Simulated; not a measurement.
# C₄H₅F₃: a spread of methods and bases

Aim: run C₄H₅F₃ under a spread of inputs, and see what each costs and gives.

Program: an electronic-structure code, Gaussian basis. Level of theory: the settings change from run to run. These are calculated values, not measurements.

### 1 The geometry

The structure was relaxed beforehand with PBE0-D4 in a triple-zeta def2 set.

SMILES `FC1CCC1(F)F`, 12 atoms, charge 0, spin multiplicity 1.

Atoms are counted from 1 here; the program's logs count them from 0.

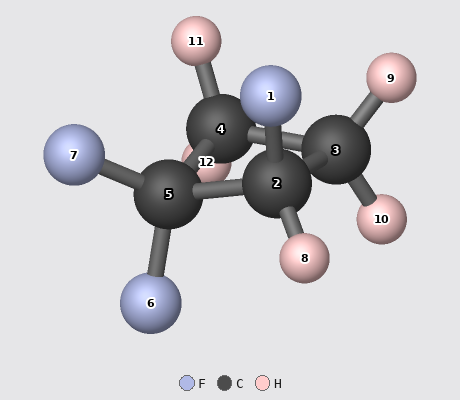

The geometry (fluorine light blue, carbon dark grey, hydrogen pink); atoms are numbered from 1 in the order of the file.

### 2 LC-wPBE/6-31++G**

This run has multiplicity 3, a point charge of 0.50 e beside it.

File in.yaml:

```yaml
crystal:
  periodic: [false, false, false]
  atoms:
    - {symbol: F, position_ang: [-1.679806, 0.548062, 1.058867]}
    - {symbol: C, position_ang: [-0.533601, 0.852936, 0.372444]}
    - {symbol: C, position_ang: [-0.475039, 0.136243, -0.985794]}
    - {symbol: C, position_ang: [0.394103, -0.980297, -0.355912]}
    - {symbol: C, position_ang: [0.640105, -0.041129, 0.818515]}
    - {symbol: F, position_ang: [1.811601, 0.635318, 0.695169]}
    - {symbol: F, position_ang: [0.592133, -0.549814, 2.057089]}
    - {symbol: H, position_ang: [-0.366099, 1.930452, 0.415870]}
    - {symbol: H, position_ang: [-1.447699, -0.158794, -1.375303]}
    - {symbol: H, position_ang: [0.057803, 0.722492, -1.734078]}
    - {symbol: H, position_ang: [-0.198931, -1.838881, -0.041982]}
    - {symbol: H, position_ang: [1.282329, -1.311789, -0.890785]}
basis:
  gaussian: {orbitals: "6-31++G**", point_charges: [{charge: 0.50, position_ang: [4.430, -0.484, 0.708]}]}
magnetization: {spin_polarized: true, initial_magnetization: 2}
hamiltonian: {xc: {name: LC-wPBE}}
output: {forces: true}
```

Run with:

```sh
$ dft run in.yaml --threads 4 --pin off --events-out ev --progress --plain --max-ram 11315MiB
```

The log of the run:

```text
Functional definition: LC-wPBE
  name "LC-wPBE"
  cite "Vydrov & Scuseria, J. Chem. Phys. 125, 234109 (2006) doi:10.1063/1.2409292"
  cite "Heyd & Scuseria, J. Chem. Phys. 120, 7274 (2004) doi:10.1063/1.1668634"
  cite "Ernzerhof & Perdew, J. Chem. Phys. 109, 3313 (1998) doi:10.1063/1.476928"
  cite "Perdew, Burke & Ernzerhof, Phys. Rev. Lett. 77, 3865 (1996) doi:10.1103/PhysRevLett.77.3865"
  parent pbe
  parameter omega = 0.4/bohr
  exchange = pbe_x_sr(omega) + exact_x_lr(omega)
  correlation = pbe_c
1536 factors; their error is unknown
548 factors; integrals over basis functions are off by at most 2.3e-5 eV
mean field evaluation 1: about -12360.6931 eV, gradient 3.3e1 eV
mean field evaluation 2: about -12362.9933 eV, gradient 2.5e1 eV
mean field evaluation 4: about -12365.1766 eV, gradient 2.2e0 eV
mean field evaluation 8: about -12365.2138 eV, gradient 2.1e-1 eV
mean field evaluation 16: about -12365.1181 eV, gradient 2.5e-2 eV
mean field evaluation 32: about -12365.1182 eV, gradient 3.8e-4 eV
mean field evaluation 64: about -12365.4139 eV, gradient 1.7e-4 eV
mean field -12365.41393680 eV, -454.4205805989 hartree, gradient 4.7e-6 eV, S^2 2.003851; 12 other end points of the search recorded, 0 dependent functions left out
the calculation of the forces begins
reference -12365.41393682 eV, -454.4205805995 hartree; 29, 27 occupied and 134, 136 virtual orbitals, 1536 factors
Total energy: -12365.41393682 eV, -454.4205805995 hartree
Atom 0 at    -1.679806     0.548062     1.058867 Å, force     1.417679     0.111086    -0.359420 eV/Å
Atom 1 at    -0.533601     0.852936     0.372444 Å, force    -4.021260    -0.310158    -2.311577 eV/Å
Atom 2 at    -0.475039     0.136243    -0.985794 Å, force    -0.369415     0.252499    -0.132881 eV/Å
Atom 3 at     0.394103    -0.980297    -0.355912 Å, force    -1.961556     0.057873    -1.960315 eV/Å
Atom 4 at     0.640105    -0.041129     0.818515 Å, force     6.676846    -1.145662     4.677967 eV/Å
Atom 5 at     1.811601     0.635318     0.695169 Å, force    -2.195387    -0.405281    -0.036852 eV/Å
Atom 6 at     0.592133    -0.549814     2.057089 Å, force    -0.359752     0.788813    -1.511075 eV/Å
Atom 7 at    -0.366099     1.930452     0.415870 Å, force     0.743403     0.106040     0.503949 eV/Å
Atom 8 at    -1.447699    -0.158794    -1.375303 Å, force    -0.038334    -0.014157     0.045735 eV/Å
Atom 9 at     0.057803     0.722492    -1.734078 Å, force     0.094022     0.013910    -0.003771 eV/Å
Atom 10 at    -0.198931    -1.838881    -0.041982 Å, force    -0.186372     0.142465     0.572203 eV/Å
Atom 11 at     1.282329    -1.311789    -0.890785 Å, force     0.779610     0.559500     0.544966 eV/Å
Dipole moment:    -2.701100     0.726301    -0.545385 e Å
```

It took 26 s on 4 threads of Intel Xeon Platinum 8259CL at 2.50GHz, shared host; peak memory 0.72 GiB.

Largest force 8.233 eV/Å, dipole 13.69 D, ⟨S²⟩ 2.004.

### 3 PBEsol/def2-mTZVPP

This run has charge +1, multiplicity 2, coordinates scaled by 1.25, D3(BJ) dispersion.

File in.yaml:

```yaml
crystal:
  periodic: [false, false, false]
  atoms:
    - {symbol: F, position_ang: [-2.099757, 0.685077, 1.323584]}
    - {symbol: C, position_ang: [-0.667001, 1.066171, 0.465555]}
    - {symbol: C, position_ang: [-0.593799, 0.170304, -1.232243]}
    - {symbol: C, position_ang: [0.492629, -1.225372, -0.444889]}
    - {symbol: C, position_ang: [0.800131, -0.051411, 1.023144]}
    - {symbol: F, position_ang: [2.264501, 0.794148, 0.868961]}
    - {symbol: F, position_ang: [0.740166, -0.687268, 2.571361]}
    - {symbol: H, position_ang: [-0.457624, 2.413066, 0.519837]}
    - {symbol: H, position_ang: [-1.809623, -0.198492, -1.719129]}
    - {symbol: H, position_ang: [0.072253, 0.903115, -2.167597]}
    - {symbol: H, position_ang: [-0.248664, -2.298602, -0.052478]}
    - {symbol: H, position_ang: [1.602912, -1.639737, -1.113481]}
basis:
  gaussian: {orbitals: def2-mTZVPP}
total_charge: 1
magnetization: {spin_polarized: true, initial_magnetization: 1}
hamiltonian: {xc: {name: PBEsol}, dispersion: d3bj}
output: {forces: true}
```

Launched as before.

The log of the run:

```text
Functional definition: PBEsol
  name "PBEsol"
  cite "Perdew et al., Phys. Rev. Lett. 100, 136406 (2008) doi:10.1103/PhysRevLett.100.136406"
  cite "Perdew, Burke & Ernzerhof, Phys. Rev. Lett. 77, 3865 (1996) doi:10.1103/PhysRevLett.77.3865"
  parent pbesol
  exchange = pbesol_x
  correlation = pbesol_c
1482 factors; their error is unknown
mean field evaluation 1: about -12293.9710 eV, gradient 5.8e1 eV
mean field evaluation 2: about -12124.9787 eV, gradient 2.2e2 eV
mean field evaluation 4: about -12294.5000 eV, gradient 5.8e1 eV
mean field evaluation 8: about -12307.1824 eV, gradient 3.8e0 eV
mean field evaluation 16: about -12307.2360 eV, gradient 2.1e-1 eV
mean field evaluation 32: about -12307.2362 eV, gradient 6.5e-5 eV
mean field evaluation 64: about -12306.8902 eV, gradient 4.9e0 eV
mean field -12307.23623121 eV, -452.2825893528 hartree, gradient 1.0e-5 eV, S^2 0.751306; 8 other end points of the search recorded, 0 dependent functions left out
the calculation of the forces begins
reference -12307.23626156 eV, -452.2825904681 hartree; 28, 27 occupied and 145, 146 virtual orbitals, 1482 factors
Total energy: -12307.32904311 eV, -452.2860001271 hartree
Atom 0 at    -2.099757     0.685077     1.323584 Å, force     4.826100     1.116367    -2.728252 eV/Å
Atom 1 at    -0.667001     1.066171     0.465555 Å, force    -1.685589     0.405304    -0.487291 eV/Å
Atom 2 at    -0.593799     0.170304    -1.232243 Å, force     0.271179    -0.230142     0.410245 eV/Å
Atom 3 at     0.492629    -1.225372    -0.444889 Å, force    -0.682293    -0.365114    -0.614456 eV/Å
Atom 4 at     0.800131    -0.051411     1.023144 Å, force     1.923024    -0.454936     1.594058 eV/Å
Atom 5 at     2.264501     0.794148     0.868961 Å, force    -5.023765    -2.726604     0.564525 eV/Å
Atom 6 at     0.740166    -0.687268     2.571361 Å, force     0.240373     2.343970    -5.443369 eV/Å
Atom 7 at    -0.457624     2.413066     0.519837 Å, force    -0.689597    -4.098405     0.291766 eV/Å
Atom 8 at    -1.809623    -0.198492    -1.719129 Å, force     3.764303     0.978364     1.798208 eV/Å
Atom 9 at     0.072253     0.903115    -2.167597 Å, force    -1.923286    -2.020680     3.176063 eV/Å
Atom 10 at    -0.248664    -2.298602    -0.052478 Å, force     2.264172     3.469824    -0.804897 eV/Å
Atom 11 at     1.602912    -1.639737    -1.113481 Å, force    -3.284622     1.582051     2.243399 eV/Å
Dipole moment:    -0.186652    -0.089801    -1.264830 e Å
```

Run time: 8 s. Hardware: 4 threads of Intel Xeon Platinum 8259CL at 2.50GHz, shared host; peak memory 0.34 GiB.

Largest force 5.931 eV/Å, ⟨S²⟩ 0.751.

### 4 RPA/6-31++G**

Options: atoms shaken by 0.15 Å.

File in.yaml:

```yaml
crystal:
  periodic: [false, false, false]
  atoms:
    - {symbol: F, position_ang: [-1.748238, 0.669889, 1.181297]}
    - {symbol: C, position_ang: [-0.544362, 0.655307, 0.134531]}
    - {symbol: C, position_ang: [-0.208397, 0.397787, -0.885376]}
    - {symbol: C, position_ang: [0.182789, -0.993692, -0.360642]}
    - {symbol: C, position_ang: [0.652301, -0.086599, 0.819101]}
    - {symbol: F, position_ang: [1.702696, 0.898122, 0.531559]}
    - {symbol: F, position_ang: [0.449562, -0.557922, 2.265377]}
    - {symbol: H, position_ang: [-0.316941, 2.133477, 0.196285]}
    - {symbol: H, position_ang: [-1.805771, -0.163388, -1.243507]}
    - {symbol: H, position_ang: [-0.123724, 0.652956, -1.693115]}
    - {symbol: H, position_ang: [0.094862, -2.047000, 0.276370]}
    - {symbol: H, position_ang: [1.251871, -1.060407, -0.752688]}
basis:
  gaussian: {orbitals: "6-31++G**"}
hamiltonian: {xc: {name: PBE0}}
correlation: {method: rpa}
```

The command is unchanged.

The log of the run:

```text
Functional definition: PBE0
  name "PBE0"
  cite "Adamo & Barone, J. Chem. Phys. 110, 6158 (1999) doi:10.1063/1.478522"
  cite "Perdew, Burke & Ernzerhof, Phys. Rev. Lett. 77, 3865 (1996) doi:10.1103/PhysRevLett.77.3865"
  parent pbe
  parameter a = 0.25
  parameter kappa = 0.804
  parameter beta = 0.06672455060314922
  exchange = (1 - a)*pbe_x(kappa = kappa, mu = beta*pi^2/3) + a*exact_x
  correlation = pbe_c(beta = beta)
1408 factors; integrals over basis functions are off by at most 1.1e-3 eV
mean field evaluation 1: about -12334.0149 eV, gradient 8.1e1 eV
mean field evaluation 2: about -12334.4522 eV, gradient 8.1e1 eV
mean field evaluation 4: about -12350.6596 eV, gradient 1.3e1 eV
mean field evaluation 8: about -12350.9924 eV, gradient 7.5e-1 eV
mean field evaluation 16: about -12351.0171 eV, gradient 1.4e-3 eV
mean field -12351.01708637 eV, -453.8915061042 hartree, gradient 6.2e-6 eV, S^2 0.000000; 0 other end points of the search recorded, 0 dependent functions left out; unrestricted orbitals would lower it
mean field evaluation 32: about -12298.3527 eV, gradient 2.0e1 eV
unrestricted determinant -12299.99504926 eV, -452.0164808242 hartree, S^2 0.7963
7 core orbitals not correlated: weight in the atoms' cores, before any rotation towards them, 1.000 or more for the frozen orbitals, at most 0.000 for the correlated occupied ones
reference -12298.10004799 eV, -451.9468408120 hartree; 21, 21 occupied and 135, 135 virtual orbitals, 1408 factors
Total energy: -12341.37077359 eV, -453.5370106478 hartree
```

Run time: 8 s. Hardware: 4 threads of Intel Xeon Platinum 8259CL at 2.50GHz, shared host; peak memory 0.53 GiB.

### 5 CAM-B3LYP/def2-mTZVPP

Set apart from the defaults: D3(BJ) with three-body dispersion, the search for lower states set to light.

File in.yaml:

```yaml
crystal:
  periodic: [false, false, false]
  atoms:
    - {symbol: F, position_ang: [-1.679806, 0.548062, 1.058867]}
    - {symbol: C, position_ang: [-0.533601, 0.852936, 0.372444]}
    - {symbol: C, position_ang: [-0.475039, 0.136243, -0.985794]}
    - {symbol: C, position_ang: [0.394103, -0.980297, -0.355912]}
    - {symbol: C, position_ang: [0.640105, -0.041129, 0.818515]}
    - {symbol: F, position_ang: [1.811601, 0.635318, 0.695169]}
    - {symbol: F, position_ang: [0.592133, -0.549814, 2.057089]}
    - {symbol: H, position_ang: [-0.366099, 1.930452, 0.415870]}
    - {symbol: H, position_ang: [-1.447699, -0.158794, -1.375303]}
    - {symbol: H, position_ang: [0.057803, 0.722492, -1.734078]}
    - {symbol: H, position_ang: [-0.198931, -1.838881, -0.041982]}
    - {symbol: H, position_ang: [1.282329, -1.311789, -0.890785]}
basis:
  gaussian: {orbitals: def2-mTZVPP}
hamiltonian: {xc: {name: CAM-B3LYP}, dispersion: d3bjatm}
scf: {lower_state_search: light}
```

Launched as before.

The log of the run:

```text
Functional definition: CAM-B3LYP
  name "CAM-B3LYP"
  cite "Yanai, Tew & Handy, Chem. Phys. Lett. 393, 51 (2004) doi:10.1016/j.cplett.2004.06.011"
  cite "Iikura, Tsuneda, Yanai & Hirao, J. Chem. Phys. 115, 3540 (2001) doi:10.1063/1.1383587"
  cite "Becke, Phys. Rev. A 38, 3098 (1988) doi:10.1103/PhysRevA.38.3098"
  cite "Lee, Yang & Parr, Phys. Rev. B 37, 785 (1988) doi:10.1103/PhysRevB.37.785"
  cite "Vosko, Wilk & Nusair, Can. J. Phys. 58, 1200 (1980) doi:10.1139/p80-159"
  parameter alpha = 0.19
  parameter beta = 0.46
  parameter omega = 0.33/bohr
  parameter ac = 0.81
  # Exact exchange under (alpha + beta erf(omega r))/r, Becke's under what is left of 1/r.
  exchange = (1 - alpha - beta)*b88_x + beta*b88_x_sr(omega) + alpha*exact_x + beta*exact_x_lr(omega)
  correlation = (1 - ac)*vwn5_c + ac*lyp_c
1482 factors; their error is unknown
398 factors; integrals over basis functions are off by at most 8.9e-6 eV
mean field evaluation 1: about -12375.3298 eV, gradient 5.2e1 eV
mean field evaluation 2: about -12376.2627 eV, gradient 4.9e1 eV
mean field evaluation 4: about -12380.1655 eV, gradient 2.7e0 eV
mean field evaluation 8: about -12380.1775 eV, gradient 1.2e-1 eV
mean field evaluation 16: about -12380.1634 eV, gradient 9.3e-4 eV
mean field -12380.16336742 eV, -454.9626121764 hartree, gradient 3.9e-5 eV, S^2 0.000000; 0 other end points of the search recorded, 0 dependent functions left out
reference -12380.16347582 eV, -454.9626161603 hartree; 28, 28 occupied and 145, 145 virtual orbitals, 1482 factors
Total energy: -12380.33237305 eV, -454.9688230188 hartree
```

Run time: 2.4 s. Hardware: 4 threads of Intel Xeon Platinum 8259CL at 2.50GHz, shared host; peak memory 0.41 GiB.

### 6 r2SCAN/ANO-RCC-VTZP

Options: a grid of angular degree 11, D3(BJ) dispersion, high accuracy.

in.yaml, as its differences from that of step 5:

```diff
@@ -16,4 +16,5 @@
 basis:
-  gaussian: {orbitals: def2-mTZVPP}
-hamiltonian: {xc: {name: CAM-B3LYP}, dispersion: d3bjatm}
-scf: {lower_state_search: light}
+  gaussian: {orbitals: ANO-RCC-VTZP, final_grid: {core_spheres: 5, valence_spheres: 4, degree: 11}}
+hamiltonian: {xc: {name: r2SCAN}, dispersion: d3bj}
+accuracy: high
+output: {forces: true}
```

The command is unchanged.

The log of the run:

```text
Warning: the engine holds no damping parameters fitted to this dispersion correction and functional, so the run takes those fitted to r2scan beside the three-body term, which d3bj leaves out (hamiltonian.dispersion, under Limitations)
Functional definition: r2SCAN
  name "r2SCAN"
  cite "Furness, Kaplan, Ning, Perdew & Sun, J. Phys. Chem. Lett. 11, 8208 (2020) doi:10.1021/acs.jpclett.0c02405"
  cite "Furness, Kaplan, Ning, Perdew & Sun, J. Phys. Chem. Lett. 11, 9248 (2020) doi:10.1021/acs.jpclett.0c03077"
  parent r2scan
  parameter k0 = 0.174
  parameter k1 = 0.065
  parameter a1 = 4.9479
  exchange = r2scan_x(k0 = k0, k1 = k1, a1 = a1)
  correlation = r2scan_c
5448 factors; integrals over basis functions are off by at most 3.1e-9 eV
mean field evaluation 1: about -12379.9411 eV, gradient 6.2e1 eV
mean field evaluation 2: about -12373.8863 eV, gradient 7.8e1 eV
mean field evaluation 4: about -12388.0513 eV, gradient 5.1e0 eV
mean field evaluation 8: about -12388.1863 eV, gradient 2.6e-1 eV
mean field evaluation 16: about -12388.1865 eV, gradient 2.8e-4 eV
mean field -12388.18652838 eV, -455.2574579036 hartree, gradient 3.2e-8 eV, S^2 0.000000; 0 other end points of the search recorded, 0 dependent functions left out
the calculation of the forces begins
reference -12388.18653065 eV, -455.2574579868 hartree; 28, 28 occupied and 252, 252 virtual orbitals, 5448 factors
Total energy: -12388.25017507 eV, -455.2597968764 hartree
Relativity: scalar
Atom 0 at    -1.679806     0.548062     1.058867 Å, force    -0.312647    -0.205888     0.219935 eV/Å
Atom 1 at    -0.533601     0.852936     0.372444 Å, force     0.138844     0.304362    -0.052786 eV/Å
Atom 2 at    -0.475039     0.136243    -0.985794 Å, force    -0.157626     0.183443    -0.492433 eV/Å
Atom 3 at     0.394103    -0.980297    -0.355912 Å, force     0.208048    -0.288248     0.101628 eV/Å
Atom 4 at     0.640105    -0.041129     0.818515 Å, force    -0.186575    -0.013951    -0.089187 eV/Å
Atom 5 at     1.811601     0.635318     0.695169 Å, force     0.330646     0.240186    -0.058872 eV/Å
Atom 6 at     0.592133    -0.549814     2.057089 Å, force    -0.020175    -0.158202     0.298682 eV/Å
Atom 7 at    -0.366099     1.930452     0.415870 Å, force     0.004689    -0.001626    -0.034191 eV/Å
Atom 8 at    -1.447699    -0.158794    -1.375303 Å, force    -0.017654     0.027573     0.012022 eV/Å
Atom 9 at     0.057803     0.722492    -1.734078 Å, force     0.077638    -0.063290     0.161402 eV/Å
Atom 10 at    -0.198931    -1.838881    -0.041982 Å, force    -0.003746     0.091194     0.054842 eV/Å
Atom 11 at     1.282329    -1.311789    -0.890785 Å, force    -0.061442    -0.115554    -0.121043 eV/Å
Dipole moment:    -0.037422    -0.025727    -0.532952 e Å
```

Run time: 5.3 min. Hardware: 4 threads of Intel Xeon Platinum 8259CL at 2.50GHz, shared host; peak memory 3.1 GiB.

Largest force 0.549 eV/Å, dipole 2.57 D.

### 7 SPW92/def2-TZVPD

in.yaml, as its differences from that of step 6:

```diff
@@ -16,5 +16,4 @@
 basis:
-  gaussian: {orbitals: ANO-RCC-VTZP, final_grid: {core_spheres: 5, valence_spheres: 4, degree: 11}}
-hamiltonian: {xc: {name: r2SCAN}, dispersion: d3bj}
-accuracy: high
+  gaussian: {orbitals: def2-TZVPD}
+hamiltonian: {xc: {name: SPW92}}
 output: {forces: true}
```

Launched as before.

The log of the run:

```text
Functional definition: SPW92
  name "SPW92"
  cite "Dirac, Proc. Camb. Phil. Soc. 26, 376 (1930) doi:10.1017/S0305004100016108"
  cite "Slater, Phys. Rev. 81, 385 (1951) doi:10.1103/PhysRev.81.385"
  cite "Perdew & Wang, Phys. Rev. B 45, 13244 (1992) doi:10.1103/PhysRevB.45.13244"
  exchange = slater_x
  correlation = pw_c
1542 factors; their error is unknown
mean field evaluation 1: about -12282.5068 eV, gradient 7.3e1 eV
mean field evaluation 2: about -12262.3185 eV, gradient 1.1e2 eV
mean field evaluation 4: about -12294.0089 eV, gradient 1.2e1 eV
mean field evaluation 8: about -12294.1903 eV, gradient 2.4e-1 eV
mean field evaluation 16: about -12294.1360 eV, gradient 1.3e-2 eV
mean field -12294.13601907 eV, -451.8011654363 hartree, gradient 1.4e-5 eV, S^2 0.000000; 0 other end points of the search recorded, 0 dependent functions left out
the calculation of the forces begins
reference -12294.13607789 eV, -451.8011675976 hartree; 28, 28 occupied and 285, 285 virtual orbitals, 1542 factors
Total energy: -12294.13607789 eV, -451.8011675976 hartree
Atom 0 at    -1.679806     0.548062     1.058867 Å, force     0.076818    -0.034580    -0.031714 eV/Å
Atom 1 at    -0.533601     0.852936     0.372444 Å, force    -0.074830    -0.452164    -0.114521 eV/Å
Atom 2 at    -0.475039     0.136243    -0.985794 Å, force     0.263477    -0.131391     0.581719 eV/Å
Atom 3 at     0.394103    -0.980297    -0.355912 Å, force    -0.145364     0.554340     0.115015 eV/Å
Atom 4 at     0.640105    -0.041129     0.818515 Å, force    -0.070974    -0.104119    -0.154373 eV/Å
Atom 5 at     1.811601     0.635318     0.695169 Å, force    -0.042643     0.004483    -0.017788 eV/Å
Atom 6 at     0.592133    -0.549814     2.057089 Å, force    -0.036883     0.029845    -0.046376 eV/Å
Atom 7 at    -0.366099     1.930452     0.415870 Å, force     0.086862     0.382975     0.018728 eV/Å
Atom 8 at    -1.447699    -0.158794    -1.375303 Å, force    -0.316114    -0.078368    -0.097115 eV/Å
Atom 9 at     0.057803     0.722492    -1.734078 Å, force     0.158039     0.184772    -0.218536 eV/Å
Atom 10 at    -0.198931    -1.838881    -0.041982 Å, force    -0.187574    -0.258792     0.116176 eV/Å
Atom 11 at     1.282329    -1.311789    -0.890785 Å, force     0.289188    -0.097000    -0.151215 eV/Å
Dipole moment:    -0.033715    -0.028111    -0.526242 e Å
```

Wall time 3.8 s (4 threads of Intel Xeon Platinum 8259CL at 2.50GHz, shared host); peak memory 0.5 GiB.

Largest force 0.652 eV/Å, dipole 2.54 D.

(Part 1 of 2 ends here.)
